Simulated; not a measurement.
# How TlBr (Pm-3m) expands on warming, part 3 of 3

How much does TlBr expand with temperature?

DFT RPBE, scalar-relativistic, plane waves, PAW.

So far. Step 2 (A first coarse run): The start is under 3.3 GPa at this level and looks like an insulator or semiconductor on this mesh. Step 5 (Tight relaxation): The residual pressure is -4.7e-5 GPa, small enough for phonons. The relaxed cell has a = 4.203 Å (conventional setting).

**8. Phonons of the refused cell**

The study refused this cell, so its phonons are run alone to see which modes are imaginary.

The input, input.yaml:

```yaml
crystal:
  lattice:
    - [4.2032053222, 0.0, 0.0]
    - [0.0, 4.2032053222, 0.0]
    - [0.0, 0.0, 4.2032053222]
  atoms:
    - { symbol: Tl, position: [0.0, 0.0, 0.0] }
    - { symbol: Br, position: [0.5, 0.5, 0.5] }
kpoints:
  mp_grid: { grid: [6, 6, 6] }
hamiltonian:
  xc: rpbe
scf:
  occupations: { method: fixed }
output:
  eigenvalues: true
phonons:
  method: dfpt
  dielectric: true
  rigid_motions: translations
  qmesh: [2, 2, 2]
  temperatures: { t_max: 1000, t_step: 50 }
  qpath:
    path:
      - [[0.0, 0.0, 0.0], [0.0, 0.5, 0.0], [0.5, 0.5, 0.0], [0.0, 0.0, 0.0], [0.5, 0.5, 0.5], [0.0, 0.5, 0.0]]
      - [[0.5, 0.5, 0.5], [0.5, 0.5, 0.0]]
    npoints: 10
```

On the command line:

```console
$ dft run input.yaml --threads 4 --pin off --max-ram 8192MiB --backend cpu --events-out ev --progress --plain --runs-dir out
```

Numbers of over 12 decimals in the logs are rounded to 6 here.

Log:

```text
[...]
Crystal: 2 atoms, lattice volume = 74.258 Å³
Basis set: ecut = 420 eV, 1419 PW (Γ), exchange–correlation on 60×60×60 points (8 copies of the dense FFT grid, shifted against one another)
Bands: 14, of which v1, the nominal top of the filled ones, is band 10 counted from 1 (9 counted from 0)
Symmetry: 48 space group operations
k-points: 40 of 216 (irreducible under 8 space group operations, time reversal used)
[...]
SCF iter   1: F=—  HF=-14250.358590 eV  |F-HF|=—  |Δ(HF+E_count)|=         —  Δρ=3.05e-3  dr2=1.35e-2  ethr=1.77e-3  ⟨swp⟩=4.8  Hψ=2517  notcnv=0  defer=61
[...]
SCF iter   9: F=-14250.356156 eV  HF=-14250.356156 eV  |F-HF|=3.64e-12  |Δ(HF+E_count)|=  5.46e-12  Δρ=3.39e-8  dr2=2.03e-12  ethr=1.00e-12  ⟨swp⟩=8.6  Hψ=3552  notcnv=0
SCF 1 converged in 9 iterations: F = -14250.356156 eV  dr2 = 2.03e-12
[...]
DFPT response loops at Γ: preconditioner auto → none (the input reference at scf.mixing.eps_inf says where Resta's filter doesn't serve); β = 0.50; Broyden in place of MSR1
── the response to a field inside a basis, on 6×6×6 k-points: an SCF that follows is theirs, and a resumed run solves both again ──
Bands: 11, of which v1, the nominal top of the filled ones, is band 10 counted from 1 (9 counted from 0)
k-points: 10 of 216
[...]
Eigensolver: Dense (10 Hₖ)
SCF iter   1: F=—  HF=-14250.354776 eV  |F-HF|=—  |Δ(HF+E_count)|=         —  Δρ=4.68e-5  dr2=5.96e-7  ethr=1.00e-1
[...]
SCF iter   3: F=-14250.354781 eV  HF=-14250.354781 eV  |F-HF|=5.85e-9  |Δ(HF+E_count)|=   1.37e-6  Δρ=2.12e-6  dr2=2.87e-9  ethr=7.55e-10
SCF 1 converged in 3 iterations: F = -14250.354781 eV  dr2 = 2.87e-9
[...]
WARN: field response: ε∞ stands inside a basis, on 6×6×6 points; the force constants stand on the 6×6×6 k-mesh, whose period is 13.17 times the interband length at k = (0.0000, 0.0000, -0.5000), direct gap 2.388 eV, under 14: take them and everything formed from them as unconverged, and compare with a denser kpoints.mp_grid
NSCF: frozen V_eff on 20 k-points
[...]
DFPT response loops at q = (0, 0, -0.5) (fractional): preconditioner auto → Resta (q_TF=auto, 2.192 Å⁻¹)  ε∞=5.0 (no band partly filled); β = 1.00, the filter's whole step (`scf.mixing.beta` (0.50) is not read by the response loops at its default; to damp them type it under 1.00, their step now; it binds the ground state too); Broyden in place of MSR1
[...]
SCF converged after 9 iterations
Free energy (F): -14250.356156 eV
[...]
Internal energy: -14250.356156 eV  (E = F + TS)
E sigma→0 (E₀):  -14250.356156 eV
Fermi energy:    3.303697 eV
[...]
--- Band table (eV; the first three rows and the last of 40) ---
  k-point 0: bands = [... 6 lower, -0.9504, 2.6392, 2.6392, 2.6392, 10.0479, 10.0479, 10.0479, 10.8612]
  k-point 1: bands = [... 6 lower, -1.0446, 2.6986, 2.7185, 2.7185, 8.4176, 9.8184, 9.8184, 11.0377]
  k-point 2: bands = [... 6 lower, -1.2473, 2.8879, 2.8879, 2.9932, 6.5689, 9.3511, 9.3511, 11.5280]
  k-point 39: bands = [... 6 lower, 0.4607, 2.1333, 2.1333, 2.1333, 6.1372, 6.1372, 6.1372, 15.4008]
--- Phonons (Γ-DFPT): 2 representative perturbations + reference, on 40 of 216 k-points (Σ response iterations 6) ---
  k mesh reduced under 8 symmetry operations, with k and −k counted as one. Each operation leaves every solved perturbation unchanged. A smaller set is not considered because the run solves the response to a homogeneous field
  ASR residual: 7.483e-5 → 0.000e0 eV/Å²; symmetrization residual: 2.813e-5 eV/Å²
  ASR residual per site (eV/Å²): 2.53e-5 7.48e-5
  Γ frequencies (cm⁻¹): -29.59 -29.59 -29.59 0.00 0.00 0.00
  ε∞ (high-frequency dielectric tensor):
        4.923610     0.000000     0.000000
        0.000000     4.923610     0.000000
        0.000000     0.000000     4.923610
  softest optical mode at Γ: -29.59 cm⁻¹; the repairs (sum rule, projections) moved no ω² at Γ by more than (0.91 cm⁻¹)²
  Born effective charges Z* (e; rows j = field, columns β = displacement):
    site 0:
         1.95390    0.00000    0.00000
         0.00000    1.95390    0.00000
         0.00000    0.00000    1.95390
    site 1:
        -1.95390   -0.00000    0.00000
        -0.00000   -1.95390    0.00000
         0.00000    0.00000   -1.95390
  Z* charge neutrality: 3.683e-3 e pre-enforcement
  solved inside a basis spanned on kpoints, on 6×6×6 k-points, its susceptibility summed on 10×10×10: ε∞ is read to err by 1.6e-2, Z* by 1.6e-2 e (field_mesh: kpoints solves on kpoints); Z* is corrected for what the basis lacks
  optical modes at Γ without the LO–TO term, one row a degenerate level:
      ω (cm⁻¹)  modes    IR ((D/Å)²/amu)
        -29.59      3             4.5998
  optical modes at Γ + LO–TO along q̂ = [1.0000, 0.0000, 0.0000]:
      ω (cm⁻¹)  modes    IR ((D/Å)²/amu)
        -29.59      2             3.0665
         89.83      1             1.5333
  optical modes at Γ + LO–TO along q̂ = [0.0000, 1.0000, 0.0000]:
      ω (cm⁻¹)  modes    IR ((D/Å)²/amu)
        -29.59      2             3.0665
         89.83      1             1.5333
  optical modes at Γ + LO–TO along q̂ = [0.0000, 0.0000, 1.0000]:
      ω (cm⁻¹)  modes    IR ((D/Å)²/amu)
        -29.59      2             3.0665
         89.83      1             1.5333
--- Phonons (arbitrary-q DFPT): 4 irreducible q on the 2×2×2 mesh ---
  q = [0.0000, 0.0000, 0.0000] (star 1, of the zone-centre solve; hermiticity 3.04e-4, symmetrization 6.51e-12): -29.59 -29.59 -29.59 -0.00 -0.00 0.00
  q = [0.0000, 0.0000, -0.5000] (star 3, 4 solved perturbations in 208 linear systems a pass and spin channel, the states on 64 of 216 k-point pairs; hermiticity 2.02e-13, symmetrization 1.95e-11): -14.82 -14.82 19.40 19.40 55.10 87.98
[...]
q = [-0.5000, -0.5000, -0.5000] (star 1, 2 solved perturbations on 40 of 216 k-point pairs; hermiticity 1.29e-13, symmetrization 6.84e-11): 29.31 29.31 29.31 65.48 65.48 65.48
  sum rule: each row above includes the acoustic sum rule's correction from the zone centre's row sums; it moved no ω² by more than (0.50 cm⁻¹)²
  mesh force constants: q→R imaginary residual 1.68e-17; ASR residual 7.483e-5 → 0.000e0 eV/Å²; symmetrization residual 8.882e-16 eV/Å²
  interpolated dispersion: 63 rows × 6 modes
  density of states and harmonic sums: on the 16×16×16 q-mesh, interpolated from the force constants of a 2×2×2 supercell (with the dipole–dipole term)
  largest difference from the sums on the solved wave vectors: F 3.86e-1 eV, S 4.86e-4 and C_V 1.00e-4 eV/K
  zero-point energy: 0.011193 eV/cell   skipped modes (ω ≤ 0): 193, of them read as no rigid motion or as one in doubt: 190 (1.089e0 modes/cell left out, lowest -29.59 cm⁻¹)   left out of the sums: 1.82e-1 of the cell's modes: C_V's classical limit lies that fraction below 3 k_B per atom; for a crystal, a wire or a layer, F and S can be off by more, and a phonons.interpolated_qmesh denser along its periods is the remedy for the sampling
```

Elapsed: 12 s, on 4 threads of Intel Xeon 6975P-C (Granite Rapids), shared host; peak memory 0.58 GiB.

Numbers from this step:

* Γ frequencies: -29.59, -29.59, -29.59, 0, 0, 0 cm⁻¹ (negative: imaginary)
* lowest frequency on the path: -29.59 cm⁻¹
* point group: m-3m
* highest frequency: 89.8 cm⁻¹

ε∞:

```
4.92 0.00 0.00
0.00 4.92 0.00
0.00 0.00 4.92
```

Born charge (rows field, columns displacement) (e), principal values of the symmetric part by kind of site:

| atom | atoms with these values | low | middle | high | mean |
| --- | --- | --- | --- | --- | --- |
| Tl1 | 1 | 1.95 | 1.95 | 1.95 | 1.95 |
| Br2 | 1 | -1.95 | -1.95 | -1.95 | -1.95 |

In full for Tl1:

```
1.95 0.00 0.00
0.00 1.95 0.00
0.00 0.00 1.95
```

LO-TO term included. Phonon branches along the path, in cm⁻¹:

| point | branch 1 | branch 2 | branch 3 | branch 4 | branch 5 | branch 6 |
| --- | --- | --- | --- | --- | --- | --- |
| Γ | -30 | -30 | 0 | 0 | 0 | 90 |
| X | -15 | -15 | 19 | 19 | 55 | 88 |
| M | -25 | -20 | 22 | 22 | 50 | 50 |
| Γ | -30 | -30 | 0 | 0 | 0 | 90 |
| R | 29 | 29 | 29 | 66 | 66 | 66 |
| X | -15 | -15 | 19 | 19 | 55 | 88 |
| jump to R | 29 | 29 | 29 | 66 | 66 | 66 |
| M | -25 | -20 | 22 | 22 | 50 | 50 |

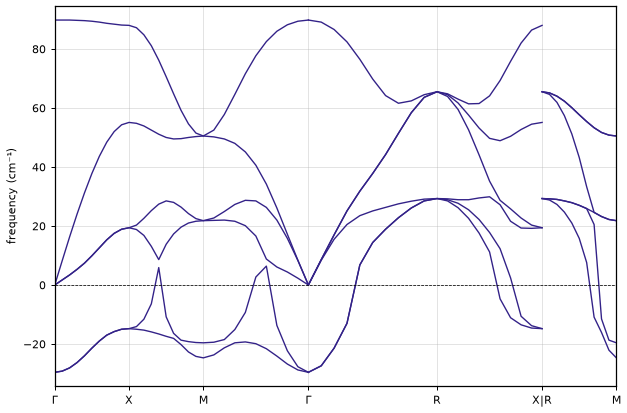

Phonon branches along the path.

The phonon density of states has structure finer than the step of the table below, so its rows give means over 10 cm⁻¹, whole bins alone (the curve runs from -29.5 to 90.5 cm⁻¹). Peaks (cm⁻¹: height): -15.5: 0.105, 28.5: 0.259, 49.5: 0.146, 61.5: 0.0771.

Tetrahedra on 16 16 16, mean over bins of 1 cm⁻¹. Table of phonon density of states by wavenumber; means over each step:

| wavenumber (cm⁻¹) | phonon density of states (1/cm⁻¹/cell) |
| --- | --- |
| -20 | 0.0540 |
| -10 | 0.0431 |
| 0 | 0.0257 |
| 10 | 0.0573 |
| 20 | 0.112 |
| 30 | 0.0976 |
| 40 | 0.0293 |
| 50 | 0.0710 |
| 60 | 0.0434 |
| 70 | 0.0264 |
| 80 | 0.0266 |

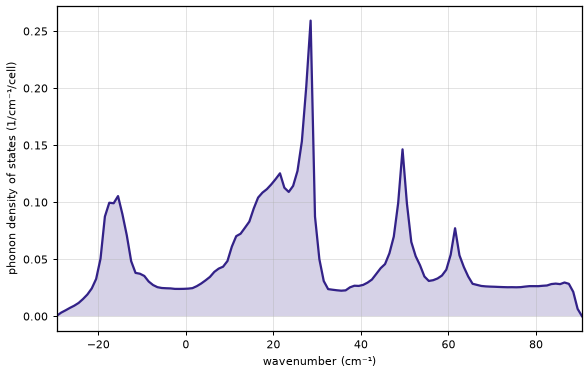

Phonon density of states against wavenumber.

No LO-TO term. The modes at Γ (shares of kinetic energy by element, %) (negative means imaginary):

| mode | frequency (cm⁻¹) | symmetry | Tl % | Br % |
| --- | --- | --- | --- | --- |
| 1 | -29.6 | T1u | 28 | 72 |
| 2 | -29.6 | T1u | 28 | 72 |
| 3 | -29.6 | T1u | 28 | 72 |
| 4 | 0.0 | T1u | 72 | 28 |
| 5 | 0.0 | T1u | 72 | 28 |
| 6 | 0.0 | T1u | 72 | 28 |

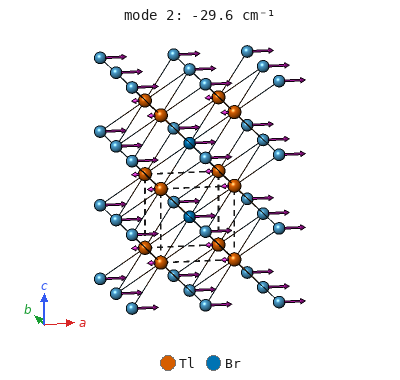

Displacement patterns of mode 2 at Γ; arrows are exaggerated. 1×1×2 cells are drawn. Some periodic images of atoms are drawn too.

The modes has structure finer than the step of the table below, so its rows give means over 10 cm⁻¹, whole bins alone (the curve runs from -39.6 to 102 cm⁻¹). Peaks (cm⁻¹: height): Br -17.2: 0.0183, 23.0: 0.0621, 37.3: 0.0261, 49.8: 0.0606, 62.3: 0.0471; Tl -16.4: 0.0757, 14.0: 0.0635, 27.4: 0.102, 49.8: 0.0327.

Phonopy on the run's constants, 13x13x13 mesh, Gaussian sigma 2.0 cm⁻¹. The modes by wavenumber; means over each step; values in 1/cm⁻¹/cell:

| wavenumber (cm⁻¹) | Br | Tl |
| --- | --- | --- |
| -30 | 0.00235 | 0.00133 |
| -20 | 0.0146 | 0.0396 |
| -10 | 0.0107 | 0.0407 |
| 0 | 0.00421 | 0.0121 |
| 10 | 0.0223 | 0.0365 |
| 20 | 0.0458 | 0.0680 |
| 30 | 0.0333 | 0.0583 |
| 40 | 0.0232 | 0.00882 |
| 50 | 0.0462 | 0.0228 |
| 60 | 0.0406 | 0.00324 |
| 70 | 0.0244 | 0.00279 |
| 80 | 0.0224 | 0.00342 |
| 90 | 0.0101 | 0.00204 |

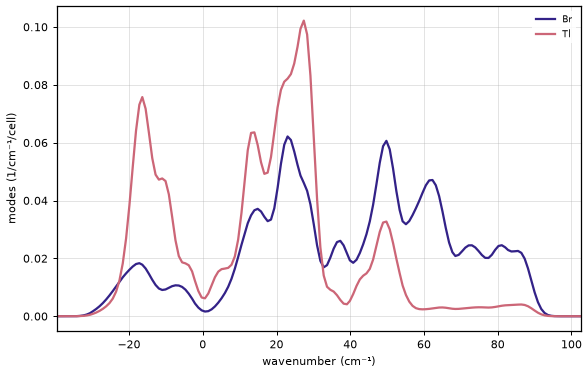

Modes against wavenumber.

The lowest solved frequency is -29.6 cm⁻¹, so the cell is unstable here and gives no valid free energy.

**9. Outcome**

```
lowest frequency at the solved wavevectors : -29.6 cm⁻¹
```

**Reading.** With imaginary harmonic modes at the relaxed cell the quasi-harmonic free energy is undefined, so no expansion is obtained for this phase at this level. The softest solved mode is 30i cm⁻¹ at q = (0, 0, 0), and 3 of 4 solved wavevectors carry a mode beyond 8i cm⁻¹. The starting cell comes from a crystallographic database, so the instability may belong to the level of theory or to the 0 K harmonic picture and not to the crystal; this functional changes the volume by +18 % against that cell. The log warns that the k-mesh is coarse for the response calculation and asks for a check on a denser one. The PAW files were made for PBE and are used here under another functional, for which the program regenerates the frozen cores. The cell of these runs is 18 % larger in volume than the database cell, so they may describe another state of the crystal than the one measured.

[Logs are printed without paths, hosts, clocks, repeated set-up lines and the standing remarks that a program may print on its own settings, such as how far it seeks lower states.]

[Hosts, paths, dates, database ids (printed as entryN), source tags and the programs' standing remarks are cut or masked in the printed files.]

[A step with changed settings may run another functional than the one named; its input shows which.]
